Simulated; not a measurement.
# BiS₂ monolayer from above and from the side

BiS₂ monolayer; a = 7.603 Å and b = 4.033 Å in the plane at 105.4°. The picture shows the structure after relaxing cell and atoms with PBEsol.

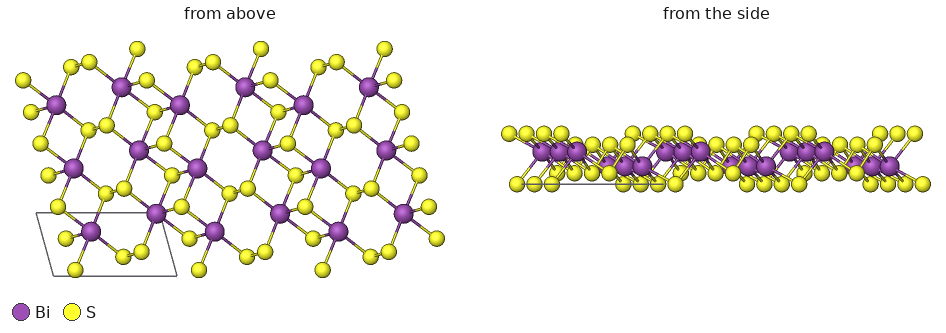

From bottom to top the planes hold S, S, Bi, Bi, S, S, and the layer measures 3.10 Å from the lowest to the highest nuclei. Each Bi has five S neighbours, 2.57–2.85 Å away, at the corners of a distorted square pyramid.

The run (cell relaxation, PBEsol, BiS2, 6 atoms, k-mesh 9×9×1, cutoff 420 eV) took 86 s on 4 threads of Intel Xeon 6975P-C (Granite Rapids), shared host.
